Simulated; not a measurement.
# Relaxation around Se on the C site in MgAl₂C₂

Se on the C site in MgAl₂C₂, a crystal with space group P3̄m1: charge state +2, in a supercell of 90 atoms. The atoms were relaxed with PBEsol.

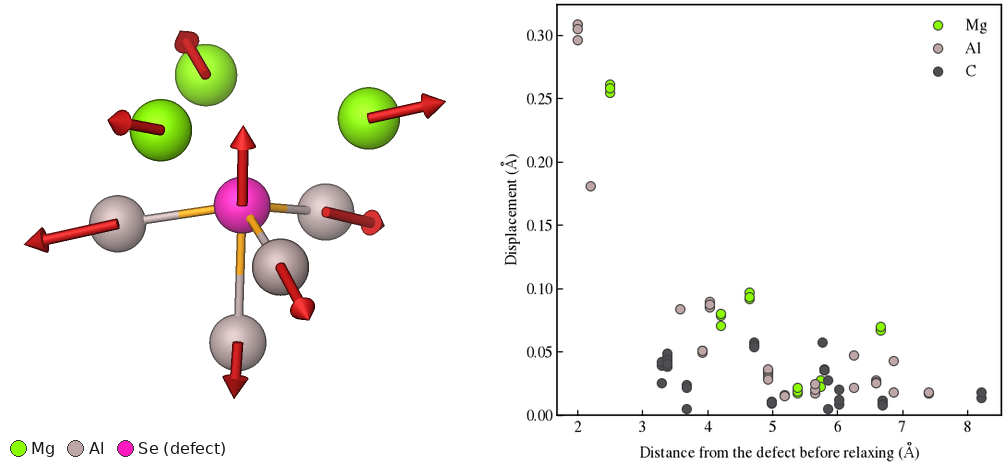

Left: the surroundings of the defect before relaxing, with arrows 5 times as long as the displacements. Right: how far each other atom moves.

The nearest neighbours of the Se atom are four Al. Their distance from it grows from 2.05 to 2.45 Å on average. Three Mg from farther out come as near as that, 2.59 Å away. Se itself leaves the site's centre by 0.26 Å. The largest displacement of another atom is 0.31 Å; beyond 5.1 Å, half the shortest distance between a defect and its periodic image, no atom moves by more than 0.08 Å.

Run time: 1.8 min on 4 threads of Arm Neoverse V2, shared host (relaxation of atoms, PBEsol, Mg18Al36C35Se, 90 atoms, charge +2, k-mesh 1×1×1, cutoff 420 eV).
